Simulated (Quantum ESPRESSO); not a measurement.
# N K-edge XANES of SrHfN2 (R-3m), part 3 of 4

Aim: the near-edge shape at the N K edge of SrHfN2 (R-3m), and what the core hole does to it.

Quantum ESPRESSO 7.5; X-ray absorption near-edge structure, plane-wave PAW LDA, one-electron final states by a Lanczos continued fraction.

So far. Step 2 (Ground state of the crystal): On this mesh the highest filled and lowest empty levels lie 0.35 eV apart, but the smearing tails reach them, so the set-up went on as for a metal, with the excited electron kept in a neutral cell. Step 3 (Spectrum without a core hole, N atom 3): Main maxima below 24 eV (height): 4.5 eV (1.41), 9.6 eV (2.23), 11.7 eV (1.87), 15.8 eV (0.86) and 22.8 eV (0.77).

### Step 8. Spectrum with XCH, N atom 3

The Lanczos recursion gives the spectrum without computing empty bands; each polarisation needs a run of its own on the full k mesh. xe0 is set between filled and empty states, and states below it are cut, here at the Fermi level, which holds the excited electron. The file of filecore holds the core orbital, taken from the hole-free data set.

The input, xspectra.in:

```
&input_xspectra
   calculation='xanes_dipole', edge='K'
   prefix='x', outdir='tmp', xiabs=3, xe0=13.2588
   xonly_plot=.false., x_save_file='xanes.sav'
   xniter=3000, xcheck_conv=20, xerror=0.005
   xcoordcrys=.false., xepsilon(1)=1, xepsilon(2)=0, xepsilon(3)=0
/
&plot
   xnepoint=413, xemin=-10, xemax=45, terminator=.true., cut_occ_states=.true.
   xgamma=0.4
/
&pseudos
   filecore='../N.wfc'
/
&cut_occ
   cut_desmooth=0.1, cut_stepl=0.05, cut_stepu=0.05, cut_ierror=1e-5
/
6 6 5 0 0 0
```

xspectra_1.in, as its differences from xspectra.in of step 8:

```diff
@@ -5,3 +5,3 @@
    xniter=3000, xcheck_conv=20, xerror=0.005
-   xcoordcrys=.false., xepsilon(1)=1, xepsilon(2)=0, xepsilon(3)=0
+   xcoordcrys=.false., xepsilon(1)=0, xepsilon(2)=1, xepsilon(3)=0
 /
```

xspectra_2.in, as its differences from xspectra_1.in of step 8:

```diff
@@ -5,3 +5,3 @@
    xniter=3000, xcheck_conv=20, xerror=0.005
-   xcoordcrys=.false., xepsilon(1)=0, xepsilon(2)=1, xepsilon(3)=0
+   xcoordcrys=.false., xepsilon(1)=0, xepsilon(2)=0, xepsilon(3)=1
 /
```

Command:

```console
$ OMP_NUM_THREADS=1 mpirun --oversubscribe --bind-to none -np 4 xspectra.x -nk 4 -in xspectra.in > xspectra.out
```

Log:

```text
     [... banner and references ...]
Reading input_file

     calculation: xanes_dipole

     xepsilon  [cartesian coordinates]:   1.000000   0.000000   0.000000

     xonly_plot: FALSE
        => complete calculation: Lanczos + spectrum plot

     filecore (core-wavefunction file): ../N.wfc

     main plot parameters:
        cut_occ_states: TRUE
        gamma_mode:  constant
        -> using xgamma [eV]:  0.40
        xemin [eV]: -10.00
        xemax [eV]:  45.00
        xnepoint:  413
        xe0 [eV]:  13.258800 (energy zero read in input file)

     WARNING: variable ef_r is obsolete

                      Reading SCF save directory: x.save

     tmp/x.save/

     Exchange-correlation= PZ
                           (   1   1   0   0   0   0   0)

     G-vector sticks info

                           Getting the Fermi energy

     From SCF save directory:
        ehomo [eV]:   13.5969 (highest occupied level)
        elumo [eV]:   13.6254 (lowest occupied level)
        ef    [eV]:   13.5969

     -> ef (in eV) will be written in x_save_file

                           Energy zero of the spectrum

     -> ef will NOT be used as energy zero of the spectrum
       (because xe0 read in input file)

     G-vector sticks info

     bravais-lattice index     =            0
     lattice parameter (alat)  =      10.9869  a.u.
     unit-cell volume          =    1169.9055 (a.u.)^3
     number of atoms/cell      =           12
     number of atomic types    =            4
     number of electrons       =        97.00
     number of Kohn-Sham states=           60
     kinetic-energy cutoff     =      46.0000  Ry
     charge density cutoff     =     370.0000  Ry
     Exchange-correlation= PZ
                           (   1   1   0   0   0   0   0)

     celldm(1)=  10.986906  celldm(2)=   0.000000  celldm(3)=   0.000000
     celldm(4)=   0.000000  celldm(5)=   0.000000  celldm(6)=   0.000000

     crystal axes: (cart. coord. in units of alat)
               a(1) = (   0.000000   1.000000   0.000000 )
               a(2) = (   0.866025   0.500000   0.000000 )
               a(3) = (  -0.288675  -0.166667  -1.018577 )

     reciprocal axes: (cart. coord. in units 2 pi/alat)
               b(1) = ( -0.577350  1.000000  0.000000 )
               b(2) = (  1.154701  0.000000 -0.327254 )
               b(3) = (  0.000000  0.000000 -0.981762 )

     PseudoPot. #1 for Hf:     Pseudo is Projector augmented-wave + core cor, Zval = 12.0

     PseudoPot. #2 for Sr:     Pseudo is Projector augmented-wave + core cor, Zval = 10.0

     ../pp/N.lda-n-kjpaw-1sch.UPF
     Pseudo is Projector augmented-wave + core cor, Zval =  6.0
     Shape of augmentation charge: PSQ
     Using radial grid of 1085 points,  4 beta functions with:
                l(1) =   0
                l(2) =   0
                l(3) =   1
                l(4) =   1
     Q(r) pseudized with 0 coefficients

     ../pp/N.lda-n-kjpaw.UPF
     Pseudo is Projector augmented-wave + core cor, Zval =  5.0
     Shape of augmentation charge: PSQ
     Using radial grid of 1085 points,  4 beta functions with:
                l(1) =   0
                l(2) =   0
                l(3) =   1
                l(4) =   1
     Q(r) pseudized with 0 coefficients

     atomic species   valence    mass     pseudopotential
     Hf               12.00     1.00000     Hf( 1.00)
     Sr               10.00     1.00000     Sr( 1.00)
     N0                6.00     1.00000     N ( 1.00)
     N                 5.00     1.00000     N ( 1.00)

      2 Sym. Ops. (no inversion) found

   Cartesian axes

     site n.     atom                  positions (alat units)
         1        Hf     tau(   1) = (   0.2886751   0.1666667  -0.5092886  )
         2        Hf     tau(   2) = (   0.5773503   0.6666667  -0.5092886  )
         3        Hf     tau(   3) = (   0.0000000   0.6666667  -0.5092886  )
         4        Sr     tau(   4) = (   0.0000000   0.0000000   0.0000000  )
         5        Sr     tau(   5) = (   0.2886751   0.5000000   0.0000000  )
[...]
11        N      tau(  11) = (  -0.0000000   0.3333333  -0.3077162  )
        12        N      tau(  12) = (   0.2886751   0.8333333  -0.3077162  )

     number of k points=   180  Marzari-Vanderbilt smearing, width (Ry)=  0.0150

     Number of k-points >= 100: set verbosity='high' to print them.

     Dense  grid:   140509 G-vectors     FFT dimensions: (  72,  72,  75)

     Smooth grid:    49317 G-vectors     FFT dimensions: (  48,  48,  54)

     The potential is recalculated from file :
     tmp/x.save/charge-density

     Starting wfcs are   78 atomic wfcs
     Checking if some PAW data can be deallocated...

               Reading core wavefunction file for the absorbing atom

     ../N.wfc successfully read

                              Attributing the PAW radii
                     for the absorbing atom [units: Bohr radius]

        PAW proj 1: r_paw(l= 0)= 1.95  (1.5*r_cut)
        PAW proj 2: r_paw(l= 0)= 1.95  (1.5*r_cut)
        PAW proj 3: r_paw(l= 1)= 2.03  (1.5*r_cut)
        PAW proj 4: r_paw(l= 1)= 2.03  (1.5*r_cut)

        NB: The calculation will not necessary use all these r_paw values.
            - For a edge in the electric-dipole approximation,
              only the r_paw(l=1) values are used.
            - For a K edge in the electric-quadrupole approximation,
              only the r_paw(l=2) values are used.

            - For a L2 or L3 edge in the electric-quadrupole approximation,

              all projectors (s, p and d) are used.

     init_gipaw_1: projectors nearly linearly dependent:
     ntyp =  1, l/n1/n2 =  1 2 1  0.99844457
     init_gipaw_1: projectors nearly linearly dependent:
     ntyp =  1, l/n1/n2 =  2 2 1  0.99883522

                          Starting XANES calculation
                     in the electric dipole approximation

     Method of calculation based on the Lanczos recursion algorithm
        - STEP 1: Construction of a kpoint-dependent Lanczos basis,
          in which the Hamiltonian is tridiagonal (each 'iter'
          corresponds to the calculation of one more Lanczos vector)
        - STEP 2: Calculation of the cross-section as a continued fraction
          averaged over the k-points.

     ... Begin STEP 1 ...

        Radial transition matrix element(s) used in the calculation of the
        initial vector of the Lanczos basis (|tilde{phi}_abs> normalized)
        | For PAW proj. (l=1) #1: radial matrix element =   0.185967535
        | For PAW proj. (l=1) #2: radial matrix element =   0.225510362

NB: the    45 k-point are not all listed below because npool=  4
        |-------------------------------------------------------------
        ! k-point #     1:  ( 0.0000,  0.0000,  0.0000),  0.0111,   1
        |-------------------------------------------------------------
 okvan= T
        |   Norm of the initial Lanczos vector: 0.14955490E+00
        |   Estimated error at iter     20:   1.00728081
        |   Estimated error at iter     40:   0.60495563
        |   Estimated error at iter     60:   0.18957366
        |   Estimated error at iter     80:   0.19961844
        |   Estimated error at iter    100:   0.10930409
[...]
!   => CONVERGED at iter    380 with error=  0.00477138
        |-------------------------------------------------------------
        ! k-point #     2:  ( 0.0000,  0.0000, -0.1964),  0.0111,   1
        |-------------------------------------------------------------
 okvan= T
        |   Norm of the initial Lanczos vector: 0.14955487E+00
[...]
!   => CONVERGED at iter    440 with error=  0.00445193
        |-------------------------------------------------------------
     [... 42 further k-points ...]
        ! k-point #    45:  ( 0.2887,  0.1667, -0.8945),  0.0111,   1
        |-------------------------------------------------------------
 okvan= T
        |   Norm of the initial Lanczos vector: 0.14955472E+00
[...]
|   Estimated error at iter    420:   0.01311919
        |   Estimated error at iter    440:   0.01062672
        |   Estimated error at iter    460:   0.00992052
        !   => CONVERGED at iter    480 with error=  0.00453969

     Results of STEP 1 successfully written in x_save_file
     x_save_file name:
     ->  xanes.sav
     x_save_file version:  2

     ... End STEP 1 ...

     ... Begin STEP 2 ...

     The spectrum is calculated using the following parameters:
        xe0 [eV]:   13.2588
        the occupied states are elimintate from the spectrum
        xemin [eV]: -10.00
        xemax [eV]:  45.00
        xnepoint:  413
        constant broadening parameter [eV]:    0.400
        Core level energy [eV]:  -409.9
         (from electron binding energy of neutral atoms in X-ray data booklet)

     Cross-section successfully written in xanes.dat

     ... End STEP 2 ...

                                END JOB XSpectra
```

Run time: 6.7 min. Hardware: 4 MPI ranks of Arm Neoverse V2, shared host; peak memory 0.21 GiB.

The N K spectrum, N atom 3, excited-electron core hole (neutral cell) (energy from the energy zero of the input (xe0, at the border of filled and empty states); intensity scaled to a mean of 1 over the first 20 eV; the points at xe0, where the cut of filled states can leave a spike, are interpolated; polarised curves are means over the symmetry-equivalent atoms):

| E (eV) | isotropic | ε ⊥ c | ε ∥ c |
| --- | --- | --- | --- |
| -2.0 | 0.06 | 0.06 | 0.06 |
| -0.5 | 0.15 | 0.14 | 0.16 |
| 1.0 | 0.70 | 0.65 | 0.79 |
| 2.5 | 1.51 | 1.59 | 1.34 |
| 4.0 | 1.17 | 1.16 | 1.19 |
| 5.5 | 1.49 | 1.50 | 1.46 |
| 7.0 | 1.84 | 1.91 | 1.70 |
| 8.5 | 1.85 | 1.92 | 1.71 |
| 10.0 | 1.33 | 1.42 | 1.15 |
| 11.5 | 0.72 | 0.67 | 0.80 |
| 13.0 | 0.56 | 0.56 | 0.57 |
| 14.5 | 0.70 | 0.62 | 0.87 |
| 16.0 | 0.44 | 0.36 | 0.61 |
| 17.5 | 0.40 | 0.32 | 0.56 |
| 19.0 | 0.58 | 0.59 | 0.58 |
| 20.5 | 0.69 | 0.73 | 0.60 |
| 22.0 | 0.77 | 0.79 | 0.73 |
| 23.5 | 0.65 | 0.70 | 0.56 |
| 25.0 | 0.92 | 0.99 | 0.79 |
| 26.5 | 1.32 | 1.54 | 0.88 |
| 28.0 | 0.74 | 0.69 | 0.85 |
| 29.5 | 0.60 | 0.57 | 0.66 |
| 31.0 | 0.53 | 0.47 | 0.64 |

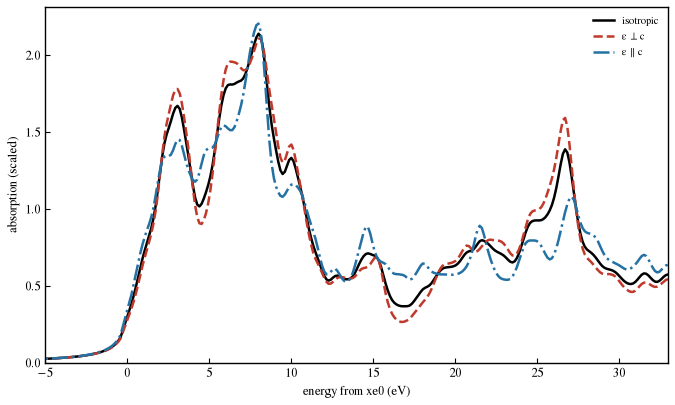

The N K edge, N atom 3, excited-electron core hole (neutral cell): main maxima at 3.1, 8.0 and 10.0 eV.

Main maxima below 24 eV (height): 3.1 eV (1.67), 8.0 eV (2.14), 10.0 eV (1.33), 14.7 eV (0.71) and 21.6 eV (0.80). 

The total-energy difference is 399.44 eV. One term is added: -7.76 eV, since the hole is spin-paired here and a spin-polarised one costs that much less in the free atom (computed apart). The photon energy is then 391.68 eV. The functional leaves an error in such absolute values: in the free atom LDA prices this hole 3.5 eV below PBE (computed apart), and PBE is itself good to a few eV.

### Step 9. Another broadening

The final state's lifetime shortens with energy, so measured features broaden above the edge; the saved Lanczos coefficients are redrawn with a width that grows.

The input, xspectra_plot.in:

```
&input_xspectra
   calculation='xanes_dipole', edge='K'
   prefix='x', outdir='tmp', xiabs=3, xe0=13.2588
   xonly_plot=.true., x_save_file='xanes.sav'
   xniter=3000, xcheck_conv=20, xerror=0.005
   xcoordcrys=.false., xepsilon(1)=1, xepsilon(2)=0, xepsilon(3)=0
/
&plot
   xnepoint=413, xemin=-10, xemax=45, terminator=.true., cut_occ_states=.true.
   gamma_mode='variable', gamma_energy(1)=4, gamma_energy(2)=25, gamma_value(1)=0.3, gamma_value(2)=2.5
/
&pseudos
   filecore='../N.wfc'
/
&cut_occ
   cut_desmooth=0.1, cut_stepl=0.05, cut_stepu=0.05, cut_ierror=1e-5
/
6 6 5 0 0 0
```

Command:

```console
$ OMP_NUM_THREADS=1 xspectra.x -in xspectra_plot.in > xspectra_plot.out
```

Log:

```text
     [... banner and references ...]
Reading input_file
     -------------------------------------------------------------------------

     calculation: xanes_dipole

     xonly_plot: TRUE
        => only the spectrum plot

     main plot parameters:
        cut_occ_states: TRUE
        gamma_mode:  variable
        -> first, constant up to point ( 4.00, 0.30) [eV]
        -> then, linear up to point (25.00, 2.50) [eV]
        -> finally, constant up to xemax
        xemin [eV]: -10.00
        xemax [eV]:  45.00
        xnepoint:  413
[...]
xemin [eV]: -10.00
        xemax [eV]:  45.00
        xnepoint:  413
        energy-dependent broadening parameter:
         -> first, constant up to point ( 4.00, 0.30) [eV]
         -> then, linear up to point (25.00, 2.50) [eV]
         -> finally, constant up to xemax
        Core level energy [eV]:  -409.9
         (from electron binding energy of neutral atoms in X-ray data booklet)

     Cross-section successfully written in xanes.dat

     -------------------------------------------------------------------------
                                END JOB XSpectra
     -------------------------------------------------------------------------
[key lines of the parts left out:]
Fermi level [eV]:  13.5969
```

It took 7.8 s on 1 MPI rank; peak memory 0.05 GiB.

With a Lorentzian half width 0.3 eV up to 4 eV, rising linearly to 2.5 eV at 25 eV, the maxima are 3.1 eV (1.75) and 7.8 eV (1.85).

### Step 10. Supercell with XCH, N atom 3

This attempt departs from the first core-hole run: occupations to [fd, 0.1].

The input, scf.in:

```
&control
   calculation='scf', prefix='x', pseudo_dir='../pp', outdir='tmp', tprnfor=.true.
/
&system
   ibrav=0, nat=12, ntyp=4, nbnd=60
   ecutwfc=46, ecutrho=370
   occupations='smearing', smearing='fd', degauss=0.1
/
&electrons
   conv_thr=1.2e-07, electron_maxstep=120
   mixing_beta=0.5
/
ATOMIC_SPECIES
Hf 1.0 Hf.lda-spn-kjpaw.UPF
Sr 1.0 Sr.lda-spn-kjpaw.UPF
N0 1.0 N.lda-n-kjpaw-1sch.UPF
N 1.0 N.lda-n-kjpaw.UPF
CELL_PARAMETERS angstrom
  0.00000000 5.81402034 0.00000000
  5.03508932 2.90701017 0.00000000
  -1.67836311 -0.96900339 -5.92202800
ATOMIC_POSITIONS crystal
Hf   0.00000000 0.50000000 0.50000000
Hf   0.33333333 0.83333333 0.50000000
Hf   0.66666667 0.16666667 0.50000000
Sr   0.00000000 0.00000000 0.00000000
Sr   0.33333333 0.33333333 0.00000000
Sr   0.66666667 0.66666667 0.00000000
N0   0.00000000 0.23263200 0.69789600
N    0.33333333 0.56596533 0.69789600
N    0.66666667 0.89929867 0.69789600
N    0.00000000 0.76736800 0.30210400
N    0.33333333 0.10070133 0.30210400
N    0.66666667 0.43403467 0.30210400
K_POINTS automatic
5 5 4 0 0 0
```

Command:

```console
$ OMP_NUM_THREADS=1 mpirun --oversubscribe --bind-to none -np 4 pw.x -nk 4 -in scf.in > scf.out
```

Log:

```text
     [... banner and references ...]
[banner, memory and clock lines left out]
using ibrav=0 with symmetry is DISCOURAGED, use correct ibrav instead

     G-vector sticks info

     bravais-lattice index     =            0
     lattice parameter (alat)  =      10.9869  a.u.
     unit-cell volume          =    1169.9055 (a.u.)^3
     number of atoms/cell      =           12
     number of atomic types    =            4
[...]
atom    1 type  1   force =     0.01429461    0.00825300    0.00872375
     atom    2 type  1   force =    -0.01425435    0.00815915    0.00867544
     atom    3 type  1   force =    -0.00006114   -0.01642420    0.00867544
[...]
atom   11 type  4   force =    -0.00059318    0.00152940   -0.02562104
     atom   12 type  4   force =     0.00102791   -0.00127841   -0.02562104

     Total force =     0.064945     Total SCF correction =     0.000348

     XML data file, charge density, pseudopotentials, collected wavefunctions
[key lines of the parts left out:]
!    total energy              =   -2967.07412584 Ry
the Fermi energy is    12.9699 ev
convergence has been achieved in  11 iterations
```

It took 93 s on 4 MPI ranks; peak memory 0.31 GiB; 6.2 min of CPU time.

The run finished. A setting was moved off its sound value on purpose, so it serves as a test and not as the result.

The fault put into the input: the smearing is far too wide.

[end of part 3 of 4]

[Banner, clock and machine lines of the logs are left out without a mark of their own.]

[Logs are printed without paths, hosts, clocks, repeated set-up lines and the standing remarks that a program may print on its own settings, such as how far it seeks lower states.]

[Hosts, paths, dates, database ids (printed as entryN), source tags and the programs' standing remarks are cut or masked in the printed files.]

[Lists of maxima count a maximum above −3 eV only where it reaches 4 % of the highest in the window and stands out from its surroundings by 2 % of it (1.5 % where it reaches 55 %); shoulders and weaker maxima are passed over, and of the rest the first, up to two pre-edge ones and the few strongest are named.]
